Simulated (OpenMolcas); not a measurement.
Multiconfigurational calculation for V³⁺

System: V³⁺, among 6 point charges of −1.3 e at 2 Å, tetragonal octahedron (D4h), axial distortion 1.02, whose field is part of the energies.
Method: state-averaged SS-CASPT2, IPEA shift 0.25, imaginary shift 0.1 hartree, closed shells 3s 3p correlated, active space 2 electrons in the shell 3d, basis ANO-RCC-VDZP, DKH2 scalar Hamiltonian, spin-orbit coupling by RASSI with atomic mean-field integrals (OpenMolcas).

Results in brief:

| quantity | value |
| --- | --- |
| outcome | converged |
| energy of the lowest spin-free term | −952.75222 hartree |
| energy of the lowest spin-orbit level | −952.75301 hartree |
| CASPT2 correlation energy | −0.2102 hartree |
| largest spread among components of a term | 0.0 cm⁻¹ |
| lowest reference weight | 0.948 |
| hardware | 1 CPU thread, shared host |
| wall time | 1.9 s |

Notes:

To bear in mind: point charges lack covalency, field too small at true ligand charges.

Input file:
```
&GATEWAY
Coord
1

V 0.0 0.0 0.0
Basis=ANO-RCC-VDZP
Group=XYZ
NoMove
AngMom=0.0 0.0 0.0
AMFI
XField
3 Angstrom 0
2.000000 0.000000 0.000000 -1.300000
0.000000 2.000000 0.000000 -1.300000
0.000000 0.000000 2.040000 -1.300000
&SEWARD
&RASSCF
FileOrb=start.orb
Symmetry=1
Spin=3
nActEl=2 0 0
Inactive=3 6
Ras2=5 0
CIRoot=10 10 1
SDav=10
CIMx=300
Iter=120 100
PrWF=0.3
OrbListing=Nothing
MaxOrb=0
>>> COPY $Project.JobIph JOB001
&RASSCF
FileOrb=start.orb
Symmetry=1
Spin=1
nActEl=2 0 0
Inactive=3 6
Ras2=5 0
CIRoot=15 15 1
SDav=15
CIMx=300
Iter=120 100
PrWF=0.3
OrbListing=Nothing
MaxOrb=0
>>> COPY $Project.JobIph JOB002
&RASSI
NrOfJobIphs=2 10 15
1 2 3 4 5 6 7 8 9 10
1 2 3 4 5 6 7 8 9 10 11 12 13 14 15
IphNames
JOB001
JOB002
EJob
SpinOrbit
DIPRint=1.0
SOCoupling=1000.0
Subsets=2
Property=9
'ANGMOM' 1 'ANGMOM' 2 'ANGMOM' 3 'MLTPL  1' 1 'MLTPL  1' 2 'MLTPL  1' 3
'AMFI' 1 'AMFI' 2 'AMFI' 3
SOProperty=3
'ANGMOM' 1 'ANGMOM' 2 'ANGMOM' 3
>>> COPY JOB001 $Project.JobIph
&CASPT2
Multistate=10 1 2 3 4 5 6 7 8 9 10
NoMult
Frozen=2 3
IPEA=0.25
Imaginary=0.1
MaxIter=60
WThr=0.0 0.3 0.05
PrWF=0.5
NoMix
>>> COPY JOB002 $Project.JobIph
&CASPT2
Multistate=15 1 2 3 4 5 6 7 8 9 10 11 12 13 14 15
NoMult
Frozen=2 3
IPEA=0.25
Imaginary=0.1
MaxIter=60
WThr=0.0 0.3 0.05
PrWF=0.5
NoMix
```

The file start.orb holds starting orbitals from an earlier step. A driver script formed the levels outside the program, from RASSI's spin-orbit matrix and the CASPT2 energies (for multi-state variants, the effective Hamiltonian), averaged over the components of each term or state. The log and the time are those of the CASPT2 step.

Command:
```bash
OMP_NUM_THREADS=1 MOLCAS_MEM=1689 MOLCAS_PROJECT=a pymolcas a.inp > a.log  # once for each step of the input, in one work folder
```

The program's output (extracts):
```
--- CASPT2 ---
Orbital specifications:
      -----------------------

      Symmetry species                           1   2
                                                ag  au
      Frozen orbitals                            2   3
      Inactive orbitals                          1   3
      Active orbitals                            5   0
      Secondary orbitals                         7  13
      Deleted orbitals                           0   0
      Number of basis functions                 15  19
Type of calculation                        SS-CASPT2
      Fock operator                              state-specific
      IPEA shift                                 0.25
      Real shift                                 0.00
      Imaginary shift                            0.10
      The input orbitals will be transformed to quasi-canonical
Reference energy:        -952.5420007680
      E2 (Non-variational):      -0.2101402795
      Shift correction:          -0.0000815290
      E2 (Variational):          -0.2102218085
      Total energy:            -952.7522225765
      Residual norm:              0.0000002698
      Reference weight:           0.96232
      Contributions to the CASPT2 correlation energy
      Active & Virtual Only:         -0.0035990273
      One Inactive Excited:          -0.0713175174
      Two Inactive Excited:          -0.1352237348
Reference energy:        -952.5412892533
      E2 (Non-variational):      -0.2102184795
      Shift correction:          -0.0000827258
      E2 (Variational):          -0.2103012053
      Total energy:            -952.7515904586
      Residual norm:              0.0000003462
      Reference weight:           0.96221
      Contributions to the CASPT2 correlation energy
      Active & Virtual Only:         -0.0037000731
      One Inactive Excited:          -0.0714058254
      Two Inactive Excited:          -0.1351125810
::    CASPT2 Root  1     Total energy:   -952.75222258
::    CASPT2 Root  2     Total energy:   -952.75159046
::    CASPT2 Root  3     Total energy:   -952.75159047
::    CASPT2 Root  4     Total energy:   -952.73581152
::    CASPT2 Root  5     Total energy:   -952.73688954
::    CASPT2 Root  6     Total energy:   -952.73688954
::    CASPT2 Root  7     Total energy:   -952.71797638
::    CASPT2 Root  8     Total energy:   -952.67900120
::    CASPT2 Root  9     Total energy:   -952.67900121
::    CASPT2 Root 10     Total energy:   -952.67502389
--- CASPT2 ---
Orbital specifications:
      -----------------------

      Symmetry species                           1   2
                                                ag  au
      Frozen orbitals                            2   3
      Inactive orbitals                          1   3
      Active orbitals                            5   0
      Secondary orbitals                         7  13
      Deleted orbitals                           0   0
      Number of basis functions                 15  19
Type of calculation                        SS-CASPT2
      Fock operator                              state-specific
      IPEA shift                                 0.25
      Real shift                                 0.00
      Imaginary shift                            0.10
      The input orbitals will be transformed to quasi-canonical
Reference energy:        -952.4762446565
      E2 (Non-variational):      -0.2223800113
      Shift correction:          -0.0001080889
      E2 (Variational):          -0.2224881001
      Total energy:            -952.6987327567
      Residual norm:              0.0000008810
      Reference weight:           0.95805
      Contributions to the CASPT2 correlation energy
      Active & Virtual Only:         -0.0086547677
      One Inactive Excited:          -0.0716114125
      Two Inactive Excited:          -0.1421138310
Reference energy:        -952.4751413924
      E2 (Non-variational):      -0.2227786270
      Shift correction:          -0.0001097372
      E2 (Variational):          -0.2228883642
      Total energy:            -952.6980297566
      Residual norm:              0.0000007534
      Reference weight:           0.95777
      Contributions to the CASPT2 correlation energy
      Active & Virtual Only:         -0.0087664784
      One Inactive Excited:          -0.0717768213
      Two Inactive Excited:          -0.1422353273
::    CASPT2 Root  1     Total energy:   -952.69873276
::    CASPT2 Root  2     Total energy:   -952.69802976
::    CASPT2 Root  3     Total energy:   -952.69802976
::    CASPT2 Root  4     Total energy:   -952.69289500
::    CASPT2 Root  5     Total energy:   -952.69190249
::    CASPT2 Root  6     Total energy:   -952.65965649
::    CASPT2 Root  7     Total energy:   -952.65937350
::    CASPT2 Root  8     Total energy:   -952.65937350
::    CASPT2 Root  9     Total energy:   -952.64854994
::    CASPT2 Root 10     Total energy:   -952.64854995
::    CASPT2 Root 11     Total energy:   -952.65021432
::    CASPT2 Root 12     Total energy:   -952.64452164
::    CASPT2 Root 13     Total energy:   -952.64307091
::    CASPT2 Root 14     Total energy:   -952.64107469
::    CASPT2 Root 15     Total energy:   -952.53679372
```

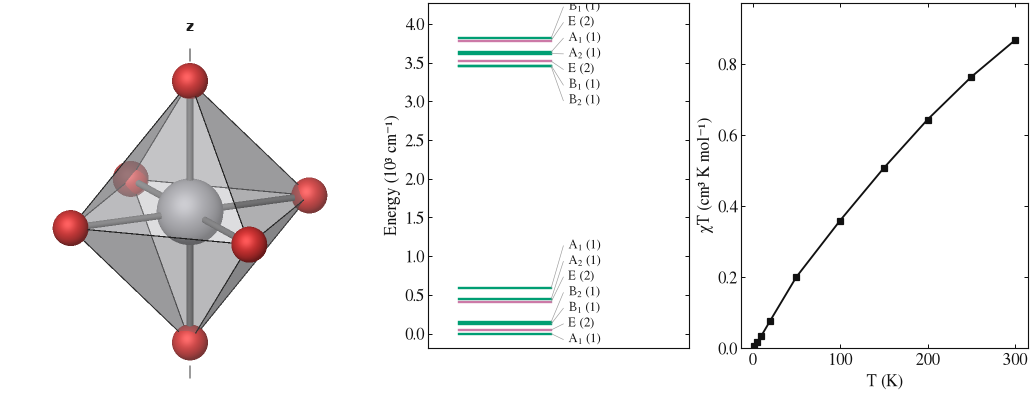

*V³⁺ (3d²) among 6 point charges of −1.3 e at 2 Å, arranged as: tetragonal octahedron (D4h), axial distortion 1.02, with its levels and susceptibility. Labels give the representation in O, Td, D4 or D3 as the site allows (double group for half-integer spin) where it could be assigned and, in brackets, the degeneracy; spin-free states, where drawn, share the zero of the spin-orbit levels. Powder susceptibility by Van Vleck's formula.*

The ground level is A₁, non-degenerate, 100 % from states of spin multiplicity 3. The next level lies at 47 cm⁻¹ (E). χT is 0.00697 cm³ K mol⁻¹ at 2 K and 0.868 at 300 K, an effective moment of 2.63 μB.
